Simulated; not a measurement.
# Collinear magnetic orders of Mn3Si

Aim: find out whether Mn3Si carries moments, and which collinear order costs least.

Method: PBE; plane-wave spin-polarised DFT, collinear, default PAW files, self-consistent single point.

## (1) Starting point

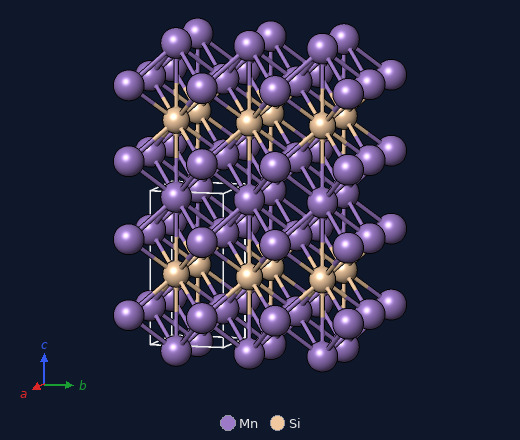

The cell as given, slightly off an axis (manganese light purple, silicon light orange). 2×3×2 cells are drawn. Some periodic images of atoms are drawn too.

## (2) Run 1 (ferro +++)

The first start has every moment pointing the same way.

Input file input.yaml:

```yaml
crystal:
  lattice:
    - [2.791201, 0.0, 0.0]
    - [0.0, 2.791201, 0.0]
    - [0.0, 0.0, 5.684334]
  atoms:
    - { symbol: Mn, position: [0.0, 0.0, 0.746551], spin: 3.5 }
    - { symbol: Mn, position: [0.0, 0.0, 0.253449], spin: 3.5 }
    - { symbol: Mn, position: [0.5, 0.5, 0.0], spin: 3.5 }
    - { symbol: Si, position: [0.5, 0.5, 0.5] }
magnetization:
  spin_polarized: true
kpoints:
  mp_grid: { grid: [14, 14, 8] }
hamiltonian:
  xc: pbe
scf:
  occupations: { method: fermi_dirac, width: 0.15 }
  lower_state_search: "off"
checkpoint:
  write: ground.run
  compress: false
  write_wavefunctions: false
  write_every: 100000
```

The run is started by

```bash
$ dft run input.yaml --threads 2 --pin off --max-ram 5120MiB --backend cpu --events-out ev --progress --plain --runs-dir out
```

Numbers of over 12 decimals in the logs are rounded to 6 here.

The program printed:

```text
Engine: dft, aarch64-unknown-linux-gnu
Pseudopotentials: kind: paw
Pseudopotential: Mn, paw, valence charge 15, recommended cutoff 420 eV (normal), Mn.paw
Pseudopotential: Si, paw, valence charge 4, recommended cutoff 420 eV (normal), Si.paw
Functional definition: PBE
  parameter kappa = 0.804
  parameter beta = 0.066725
  exchange = pbe_x(kappa = kappa, mu = beta*pi^2/3)
  correlation = pbe_c(beta = beta)
Crystal: 4 atoms, lattice volume = 44.286 Å³
Basis set: ecut = 420 eV, 879 PW (Γ)
Bands: 36, of which v1, the nominal top of the filled ones, is band 25 counted from 1 (24 counted from 0)
Symmetry: 16 space group operations
Space group: P4/mmm (ITA 123), of the structure as read, at distance tolerance 3.5e-5 Å
Magnetic group: BNS 123.339 (UNI 999), of the structure as read, at distance tolerance 3.5e-5 Å
k-points: 180 of 1568
Non-local potential: Mn, projectors of the file, l = 0: 3, l = 1: 2, l = 2: 3, l = 3: 1
Non-local potential: Si, projectors of the file, l = 0: 2, l = 1: 2, l = 2: 2
PAW form: soft (Blöchl's): semilocal exchange-correlation on the pseudo side does not see the compensation charge
PAW one-centre angular grid: Mn, 590 points (default); XC on 64 Gauss nodes
PAW one-centre angular grid: Si, 110 points (default); XC on 64 Gauss nodes
Initial density: superposition of atomic densities (chi_scale 0.1, normalization cell)
Starting moments: Σ|m| = 10.5 μB on 3 of 4 sites
Initial wavefunctions: pseudopotential atomic-orbital guess
Functional: x = pbe(κ = 0.804, μ = 0.219515), c = pbe(β = 0.066725)
SCF iter   1: F=—  HF=-12331.731297 eV  |F-HF|=—  |Δ(HF+E_count)|=         —  Δρ=9.20e-2 (↑9.20e-2 ↓7.54e-2)  dr2=3.36e0  dr2_m=2.56e0  M=7.141 μB ∫|m|=7.391 μB  β_m=0.30  ethr=3.10e-3  ⟨swp⟩=5.3  Hψ=45376  notcnv=0  defer=1
preconditioner: auto → Kerker (q_TF=auto, 2.775 Å⁻¹)  [metal: Δε(μ)=0.001 eV  Ē_g=7.921 eV  σ=0.150 eV  W_gap=0.00  n_scr=16 (ndim 8)  ℏωp=27.9 eV  f_vac=0.000  D(μ)=4.48/eV (n_scr^D=54)]
spin=Collinear: Kerker preconditioning applied to the charge; magnetization (m = ρ↑ − ρ↓) channel mixes plain (no charge-response kernel on spin).
SCF iter   2: F=—  HF=-12331.630417 eV  |F-HF|=—  |Δ(HF+E_count)|=   1.01e-1  Δρ=9.67e-2 (↑9.67e-2 ↓8.55e-2)  dr2=1.84e0  dr2_m=2.98e0  M=6.878 μB ∫|m|=7.201 μB  β_m=0.30  ethr=3.10e-3  ⟨swp⟩=2.0  Hψ=18704  notcnv=0  defer=408
Mixer restart at iter 2: flushing history
spin-set hold released at iteration 2 (the charge has settled, or the pull on large starting moments outlasts its swing): the magnetisation degrees of freedom join the quasi-Newton model from the next iteration; the mixer history was flushed
SCF iter   3: F=—  HF=-12331.943961 eV  |F-HF|=—  |Δ(HF+E_count)|=   3.14e-1  Δρ=7.69e-2 (↑7.69e-2 ↓7.04e-2)  dr2=3.89e0  dr2_m=1.71e0  M=6.753 μB ∫|m|=7.051 μB  β_m=0.43  ethr=3.10e-3  ⟨swp⟩=2.5  Hψ=18274  notcnv=0  defer=408
SCF iter   4: F=—  HF=-12332.813075 eV  |F-HF|=—  |Δ(HF+E_count)|=   8.69e-1  Δρ=1.46e-1 (↑1.46e-1 ↓1.15e-1)  dr2=1.78e1  dr2_m=3.42e0  M=4.985 μB ∫|m|=5.430 μB  β_m=0.04  ethr=3.10e-3  ⟨swp⟩=3.4  Hψ=24024  notcnv=0  defer=403  recentre
SCF iter   5: F=—  HF=-12332.050416 eV  |F-HF|=—  |Δ(HF+E_count)|=   7.63e-1  Δρ=6.60e-2 (↑6.60e-2 ↓5.98e-2)  dr2=4.29e-1  dr2_m=1.57e0  M=6.028 μB ∫|m|=6.362 μB  β_m=0.18  ethr=3.10e-3  ⟨swp⟩=2.4  Hψ=18744  notcnv=0  defer=389
SCF iter   6: F=—  HF=-12332.707724 eV  |F-HF|=—  |Δ(HF+E_count)|=   6.57e-1  Δρ=5.63e-2 (↑5.55e-2 ↓5.63e-2)  dr2=9.95e-1  dr2_m=1.06e0  M=3.787 μB ∫|m|=4.161 μB  β_m=0.08  ethr=8.76e-4  ⟨swp⟩=2.4  Hψ=21468  notcnv=0  defer=377
SCF iter   7: F=—  HF=-12333.041810 eV  |F-HF|=—  |Δ(HF+E_count)|=   3.34e-1  Δρ=4.24e-2 (↑3.61e-2 ↓4.24e-2)  dr2=5.38e-1  dr2_m=5.17e-1  M=2.530 μB ∫|m|=2.833 μB  β_m=0.26  ethr=8.76e-4  ⟨swp⟩=2.1  Hψ=18006  notcnv=0  defer=368
SCF iter   8: F=—  HF=-12333.220459 eV  |F-HF|=—  |Δ(HF+E_count)|=   1.79e-1  Δρ=2.08e-2 (↑2.08e-2 ↓7.34e-3)  dr2=1.44e-1  dr2_m=5.97e-2  M=1.535 μB ∫|m|=1.682 μB  β_m=0.63  ethr=8.76e-4  ⟨swp⟩=2.1  Hψ=19010  notcnv=0  defer=333
SCF iter   9: F=—  HF=-12333.253128 eV  |F-HF|=—  |Δ(HF+E_count)|=   3.27e-2  Δρ=1.03e-2 (↑1.03e-2 ↓7.72e-3)  dr2=1.68e-2  dr2_m=2.60e-2  M=1.090 μB ∫|m|=1.162 μB  β_m=0.80  ethr=2.93e-4  ⟨swp⟩=1.8  Hψ=18217  notcnv=0  defer=316
[...]
SCF iter  16: F=—  HF=-12333.324129 eV  |F-HF|=—  |Δ(HF+E_count)|=   1.48e-2  Δρ=3.10e-3 (↑3.10e-3 ↓2.86e-3)  dr2=1.66e-3  dr2_m=2.55e-3  M=1.124 μB ∫|m|=2.755 μB  β_m=0.73  ethr=6.58e-6  ⟨swp⟩=2.9  Hψ=27031  notcnv=0  defer=325
SCF iter  17: F=—  HF=-12333.325933 eV  |F-HF|=—  |Δ(HF+E_count)|=   1.80e-3  Δρ=1.33e-3 (↑1.33e-3 ↓1.21e-3)  dr2=1.72e-3  dr2_m=1.77e-4  M=1.108 μB ∫|m|=2.522 μB  β_m=0.76  ethr=3.39e-6  ⟨swp⟩=2.1  Hψ=23157  notcnv=0  defer=331
SCF iter  18: F=—  HF=-12333.325683 eV  |F-HF|=—  |Δ(HF+E_count)|=   2.50e-4  Δρ=1.28e-3 (↑1.28e-3 ↓4.94e-4)  dr2=4.53e-4  dr2_m=2.93e-4  M=1.105 μB ∫|m|=2.439 μB  β_m=0.83  ethr=3.39e-6  ⟨swp⟩=2.3  Hψ=17592  notcnv=0  defer=331
SCF iter  19: F=—  HF=-12333.325910 eV  |F-HF|=—  |Δ(HF+E_count)|=   2.27e-4  Δρ=9.98e-4 (↑9.98e-4 ↓4.07e-4)  dr2=3.12e-4  dr2_m=1.73e-4  M=1.129 μB ∫|m|=2.627 μB  β_m=0.68  ethr=9.24e-7  ⟨swp⟩=2.5  Hψ=23881  notcnv=0  defer=331
SCF iter  20: F=—  HF=-12333.325994 eV  |F-HF|=—  |Δ(HF+E_count)|=   8.37e-5  Δρ=5.19e-4 (↑5.19e-4 ↓2.21e-4)  dr2=9.87e-5  dr2_m=4.61e-5  M=1.125 μB ∫|m|=2.595 μB  β_m=0.84  ethr=6.37e-7  ⟨swp⟩=1.4  Hψ=13605  notcnv=0  defer=330
SCF iter  21: F=—  HF=-12333.326024 eV  |F-HF|=—  |Δ(HF+E_count)|=   3.05e-5  Δρ=1.12e-4 (↑1.12e-4 ↓5.91e-5)  dr2=2.41e-6  dr2_m=2.68e-6  M=1.122 μB ∫|m|=2.568 μB  β_m=0.91  ethr=2.01e-7  ⟨swp⟩=2.0  Hψ=15161  notcnv=0  defer=330
SCF iter  22: F=—  HF=-12333.326026 eV  |F-HF|=—  |Δ(HF+E_count)|=   2.28e-6  Δρ=1.63e-5 (↑1.63e-5 ↓6.12e-6)  dr2=1.31e-7  dr2_m=3.74e-8  M=1.121 μB ∫|m|=2.560 μB  β_m=0.77  ethr=4.91e-9  ⟨swp⟩=2.1  Hψ=18414  notcnv=0  defer=330
iter 23 met the thresholds in force, and the SCF goes on: an eigenvalue changes by 0.86 meV, over its tolerance of 0.50 meV (output.eigenvalues, Limitations)
SCF iter  23: F=-12333.326026 eV  HF=-12333.326027 eV  |F-HF|=2.40e-8  |Δ(HF+E_count)|=   2.22e-8  Δρ=3.70e-6 (↑3.70e-6 ↓3.69e-6)  dr2=2.58e-8  dr2_m=1.07e-10  M=1.121 μB ∫|m|=2.559 μB  β_m=0.78  ethr=2.04e-10  ⟨swp⟩=2.6  Hψ=24738  notcnv=0
SCF iter  24: F=-12333.326027 eV  HF=-12333.326027 eV  |F-HF|=7.82e-11  |Δ(HF+E_count)|=  6.77e-10  Δρ=5.88e-7 (↑5.88e-7 ↓4.76e-7)  dr2=2.19e-10  dr2_m=6.87e-11  M=1.121 μB ∫|m|=2.559 μB  ethr=5.27e-11  ⟨swp⟩=1.0  Hψ=27982  notcnv=0
SCF 1 converged in 24 iterations: F = -12333.326027 eV  dr2 = 2.19e-10
  greatest PAW one-centre occupation: 1.000 electrons in one spin orbital (limit 2), on the Mn atom at site 2 (counted from 0), in its partial waves of l = 0
SCF converged after 24 iterations
an eigenvalue changed by more than its tolerance at an iteration that met the thresholds in force, so the SCF went on 1 time: the last check found none over its tolerance
Magnetization: 1.1208 μB (25.0604 up, 23.9396 down)
Absolute magnetization: 2.5671 μB (∫|ρ↑−ρ↓|, with the PAW one-centre terms)
Spin contamination: 0.4821 ħ² per cell (⟨S²⟩ above its minimum at these occupations)
Per-site moments (μB) at R_I (Å): [(-0.321328, 0.998518), (-0.321328, 0.998518), (1.725409, 1.007969), (0.026146, 0.998518)]
Free energy (F): -12333.326027 eV
Harris-Foulkes:  -12333.326027 eV  (|F-HF|=7.82e-11)
Internal energy: -12333.050915 eV  (E = F + TS)
E sigma→0 (E₀):  -12333.188471 eV
Entropy (-TS):   -0.275111 eV (-68.778 meV/atom)
Fermi energy:    18.424670 eV
--- Per-component energies (eV) ---
  E_band       = -511.089840
  E_kinetic    = 972.471772
  E_local      = -5831.809807  (includes V_loc(G=0)·N_el)
  E_nonlocal   = 738.508758
  E_hartree    = 2496.315523
  E_xc         = -404.278594
  E_vxc        = -494.282843  (∫ρ·V_xc dr)
  E_paw        = -4406.291217  (= ΣΔE_a)
  E_vpaw       = -888.609155  (= ΣTr[D̂ρ^β])
  E_aug_tail   = -0.000020  (compensation charges beyond the density's cutoff)
  E_ewald      = -5897.967329
  E_smearing   = -0.275111  (= −TS)
  E_closure    = 0.000000  (closes the sum)
  Σ components = -12333.326027   (vs F -12333.326027, Δ=0.00e0)
```

It took 29 s on 2 threads of Arm Neoverse V2, shared host; peak memory 0.69 GiB.

Site moment by atom:

| atom | site moment (μB) |
| --- | --- |
| Mn1 | -0.32 |
| Mn2 | -0.32 |
| Mn3 | 1.73 |
| Si4 | 0.03 |

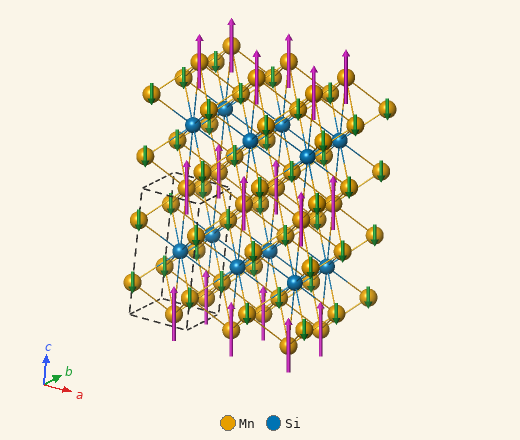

Site moment as arrows, the longest 1.73 μB. Up and down stand for the sign. Arrows give size and sign along the axis of quantisation, drawn up and down the page. Each arrow also spans its atom, so small moments look longer than they are. The two directions have two colours. 3×2×2 cells are drawn. Some periodic images of atoms are drawn too.

The run ends ferrimagnetic, with moments up to 1.73 μB; some typed moments turned over.

## (3) Run 2 (antiferro q=(0,0,1/2) +−−+−+)

Wavevectors q are in fractions of the reciprocal vectors of the first cell as typed.

Opposed moments come next; the k mesh has the same density, so that energies compare.

The cell is doubled to 8 atoms to hold this order.

input.yaml, the sections that differ from step 2:

```yaml
crystal:
  lattice:
    - [2.791201, 0.0, 0.0]
    - [0.0, 2.791201, 0.0]
    - [0.0, 0.0, 11.368668]
  atoms:
    - { symbol: Mn, position: [0.0, 0.0, 0.3732755], spin: 3.5 }
    - { symbol: Mn, position: [0.0, 0.0, 0.8732755], spin: -3.5 }
    - { symbol: Mn, position: [0.0, 0.0, 0.1267245], spin: -3.5 }
    - { symbol: Mn, position: [0.0, 0.0, 0.6267245], spin: 3.5 }
    - { symbol: Mn, position: [0.5, 0.5, 0.0], spin: -3.5 }
    - { symbol: Mn, position: [0.5, 0.5, 0.5], spin: 3.5 }
    - { symbol: Si, position: [0.5, 0.5, 0.25] }
    - { symbol: Si, position: [0.5, 0.5, 0.75] }
kpoints:
  mp_grid: { grid: [14, 14, 4] }
# magnetization, hamiltonian, scf, checkpoint: as in step 2
```

The program printed:

```text
band count auto-derived: 73 (N_el = 98.0; filled up to band 49; 72 by the electrons, moments and atoms)
[...]
Crystal: 8 atoms, lattice volume = 88.571 Å³
Basis set: ecut = 420 eV, 1753 PW (Γ)
Bands: 73, of which v1, the nominal top of the filled ones, is band 49 counted from 1 (48 counted from 0)
Symmetry: 16 space group operations
[...]
k-points: 108 of 784
[...]
Starting moments: Σ|m| = 21 μB on 6 of 8 sites
Starting magnetic order: antiferromagnet; a translation exchanges its spin sublattices: spin-degenerate at every k-point
[...]
SCF iter   1: F=—  HF=-24663.340732 eV  |F-HF|=—  |Δ(HF+E_count)|=         —  Δρ=9.03e-2 (↑9.03e-2 ↓9.03e-2)  dr2=5.26e0  dr2_m=6.09e0  M=0.000 μB ∫|m|=14.246 μB  β_m=0.30  ethr=3.10e-3  ⟨swp⟩=5.0  Hψ=27323  notcnv=0  defer=207
[...]
SCF iter  19: F=-24666.655853 eV  HF=-24666.655853 eV  |F-HF|=1.25e-8  |Δ(HF+E_count)|=   2.98e-8  Δρ=3.11e-6 (↑3.11e-6 ↓3.11e-6)  dr2=1.50e-8  dr2_m=4.14e-9  M=0.000 μB ∫|m|=4.937 μB  ethr=1.02e-10  ⟨swp⟩=2.0  Hψ=20205  notcnv=0
SCF 1 converged in 19 iterations: F = -24666.655853 eV  dr2 = 1.50e-8
[...]
SCF converged after 19 iterations
Magnetization: 0.0000 μB (49.0000 up, 49.0000 down)
Absolute magnetization: 4.9486 μB (∫|ρ↑−ρ↓|, with the PAW one-centre terms)
[...]
Per-site moments (μB) at R_I (Å): [(-0.296062, 0.998518), (0.296062, 0.998518), (0.296062, 0.998518), (-0.296062, 0.998518), (-1.706378, 1.007969), (1.706378, 1.007969), (-4.471808397064552e-17, 0.998518), (-6.327469652939007e-17, 0.998518)]
Free energy (F): -24666.655853 eV
[...]
Internal energy: -24666.104801 eV  (E = F + TS)
E sigma→0 (E₀):  -24666.380327 eV
Entropy (-TS):   -0.551052 eV (-68.881 meV/atom)
Fermi energy:    18.422183 eV
[...]
```

The job ended after 29 s (2 threads; peak memory 1.1 GiB).

Site moment by atom:

| atom | site moment (μB) |
| --- | --- |
| Mn1 | -0.30 |
| Mn2 | 0.30 |
| Mn3 | 0.30 |
| Mn4 | -0.30 |
| Mn5 | -1.71 |
| Mn6 | 1.71 |
| Si7 | 0.00 |
| Si8 | 0.00 |

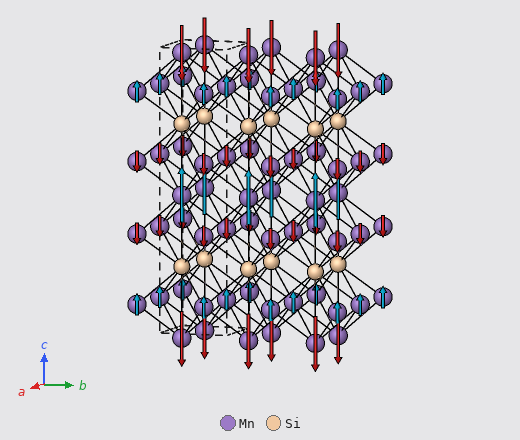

Site moment as arrows, the longest 1.71 μB. Up and down stand for the sign. Arrows give size and sign along the axis of quantisation, drawn up and down the page. Each arrow also spans its atom, so small moments look longer than they are. The two directions have two colours. 2×3×1 cells are drawn. Some periodic images of atoms are drawn too.

The run ends antiferromagnetic, with moments up to 1.71 μB; some typed moments turned over, 0.475 meV an atom below the first run in free energy.

## (4) Start 3: antiferro q=(1/2,1/2,1/2) +−+−+−

A self-consistent run from these starting moments shows which magnetic state they lead to.

The cell is doubled to 8 atoms to hold this order.

This run holds the same structure in another cell (a 2.791 → 5.582 Å, b 2.791 → 3.947 Å, c 11.369 → 6.333 Å, α 90.0 → 71.8°, β 90.0 → 63.8°, γ 90.0 → 45.0°).

input.yaml, the sections that differ from step 3:

```yaml
crystal:
  lattice:
    - [5.582402, 0.0, 0.0]
    - [2.791201, 2.791201, 0.0]
    - [2.791201, 0.0, 5.684334]
  atoms:
    - { symbol: Mn, position: [0.6267245, 0.0, 0.746551], spin: 3.5 }
    - { symbol: Mn, position: [0.1267245, 0.0, 0.746551], spin: -3.5 }
    - { symbol: Mn, position: [0.8732755, 0.0, 0.253449], spin: 3.5 }
    - { symbol: Mn, position: [0.3732755, 0.0, 0.253449], spin: -3.5 }
    - { symbol: Mn, position: [0.0, 0.5, 0.0], spin: 3.5 }
    - { symbol: Mn, position: [0.5, 0.5, 0.0], spin: -3.5 }
    - { symbol: Si, position: [0.75, 0.5, 0.5] }
    - { symbol: Si, position: [0.25, 0.5, 0.5] }
kpoints:
  mp_grid: { grid: [13, 13, 13] }
# magnetization, hamiltonian, scf, checkpoint: as in step 3
```

The program printed:

```text
[...]
Crystal: 8 atoms, lattice volume = 88.571 Å³
Basis set: ecut = 420 eV, 1719 PW (Γ)
Bands: 73, of which v1, the nominal top of the filled ones, is band 49 counted from 1 (48 counted from 0)
Symmetry: 8 space group operations
[...]
k-points: 196 of 2197 (time reversal used)
[...]
Starting moments: Σ|m| = 21 μB on 6 of 8 sites
[...]
Free energy (F): -24666.650918 eV
[...]
Internal energy: -24666.004968 eV  (E = F + TS)
E sigma→0 (E₀):  -24666.327943 eV
Entropy (-TS):   -0.645950 eV (-80.744 meV/atom)
Fermi energy:    18.340119 eV
[...]
[key lines of the parts left out:]
SCF converged after 19 iterations
Magnetization: 0.0000 μB (49.0000 up, 49.0000 down)
```

The job ended after 97 s (2 threads; peak memory 1.5 GiB).

Site moment by atom:

| atom | site moment (μB) |
| --- | --- |
| Mn1 | 0.00 |
| Mn2 | 0.00 |
| Mn3 | 0.00 |
| Mn4 | 0.00 |
| Mn5 | 1.45 |
| Mn6 | -1.45 |
| Si7 | 0.00 |
| Si8 | 0.00 |

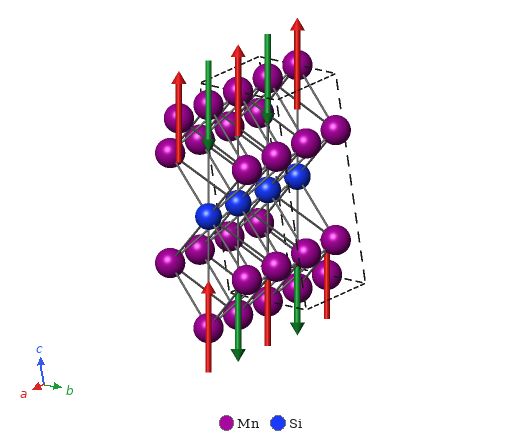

Site moment as arrows, the longest 1.45 μB. Up and down stand for the sign. Arrows give size and sign along the axis of quantisation, drawn up and down the page. The two directions have two colours. 2×1×1 cells are drawn. Some periodic images of atoms are drawn too.

The run ends antiferromagnetic, with moments up to 1.45 μB; some typed moments fell under 0.15 μB, 0.142 meV an atom above the first run in free energy.

## (5) Start 4: antiferro q=(1/2,1/2,0) +−+−+−

The density is converged from the given moments; the state reached depends on that start.

This order needs a doubled cell of 8 atoms.

This run holds the same structure in another cell (c 6.333 → 5.684 Å, α 71.8 → 90.0°, β 63.8 → 90.0°).

input.yaml, the sections that differ from step 4:

```yaml
crystal:
  lattice:
    - [5.582402, 0.0, 0.0]
    - [2.791201, 2.791201, 0.0]
    - [0.0, 0.0, 5.684334]
  atoms:
    - { symbol: Mn, position: [0.0, 0.0, 0.746551], spin: 3.5 }
    - { symbol: Mn, position: [0.5, 0.0, 0.746551], spin: -3.5 }
    - { symbol: Mn, position: [0.0, 0.0, 0.253449], spin: 3.5 }
    - { symbol: Mn, position: [0.5, 0.0, 0.253449], spin: -3.5 }
    - { symbol: Mn, position: [0.0, 0.5, 0.0], spin: 3.5 }
    - { symbol: Mn, position: [0.5, 0.5, 0.0], spin: -3.5 }
    - { symbol: Si, position: [0.0, 0.5, 0.5] }
    - { symbol: Si, position: [0.5, 0.5, 0.5] }
kpoints:
  mp_grid: { grid: [7, 14, 8] }
# magnetization, hamiltonian, scf, checkpoint: as in step 4
```

The program printed:

```text
[...]
Crystal: 8 atoms, lattice volume = 88.571 Å³
Basis set: ecut = 420 eV, 1739 PW (Γ)
Bands: 73, of which v1, the nominal top of the filled ones, is band 49 counted from 1 (48 counted from 0)
Symmetry: 8 space group operations
[...]
k-points: 160 of 784
[...]
Starting moments: Σ|m| = 21 μB on 6 of 8 sites
[...]
Free energy (F): -24666.643348 eV
[...]
Internal energy: -24665.993580 eV  (E = F + TS)
E sigma→0 (E₀):  -24666.318464 eV
Entropy (-TS):   -0.649768 eV (-81.221 meV/atom)
Fermi energy:    18.346776 eV
[...]
[key lines of the parts left out:]
SCF converged after 19 iterations
Magnetization: 0.0000 μB (49.0000 up, 49.0000 down)
```

Wall time 52 s (2 threads); peak memory 1.4 GiB; 1.7 min of CPU time.

The run ends antiferromagnetic, with moments up to 1.44 μB; some typed moments fell under 0.15 μB, 1.09 meV an atom above the first run in free energy.

(Continued in part 2 of 2.)

[Logs and program files are shortened in this print: banners, set-up blocks, solver, clock and traceback lines can be left out without a mark of their own.]

[Logs are printed without paths, hosts, clocks, repeated set-up lines and the standing remarks that a program may print on its own settings, such as how far it seeks lower states.]

[Hosts, paths, dates, database ids (printed as entryN), source tags and the programs' standing remarks are cut or masked in the printed files.]

[Where a cell is said to come from a database of computed structures, the database is the Materials Project.]
